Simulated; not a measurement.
# Counting the atoms in a cell of YCu₂

YCu₂ (space group Imma, No. 74), with a = 4.281 Å, b = 6.884 Å and c = 7.361 Å. The picture shows the structure after relaxing cell and atoms with PBE.

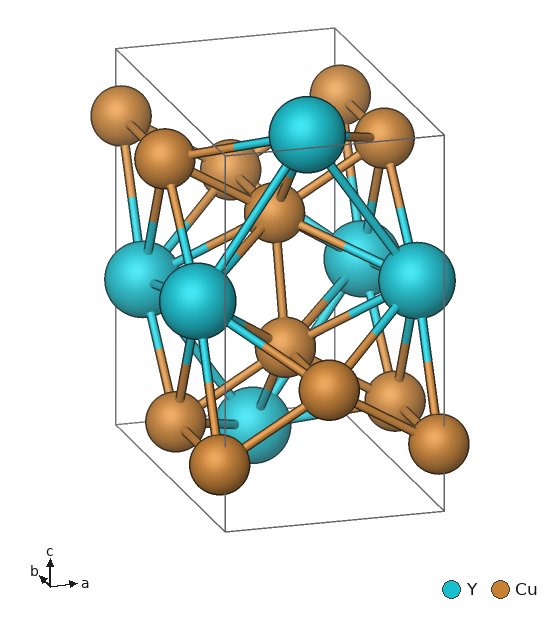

An atom on a face belongs half to this cell, one on an edge a quarter and one at a corner an eighth, since the neighbouring cells share it. That gives:

| element | place | drawn | share of each | atoms |
| --- | --- | --- | --- | --- |
| Y | on a face | 4 | 1/2 | 2 |
| Y | inside | 2 | 1 | 2 |
| Cu | on a face | 8 | 1/2 | 4 |
| Cu | inside | 4 | 1 | 4 |

So the cell holds 4 Y and 8 Cu, which is four formula units of YCu₂.

Its volume is 216.95 Å³ and the atoms in it weigh 863.99 u, so the density is 863.99 × 1.6605 / 216.95 = 6.61 g/cm³.

Whether YCu₂ takes this structure at room conditions isn't tested here.

Cost of the run (cell relaxation, PBE, YCu2, 6 atoms, k-mesh 11×11×11, cutoff 420 eV): 6.3 min of wall time on 1 thread of Arm Neoverse V2, shared host.
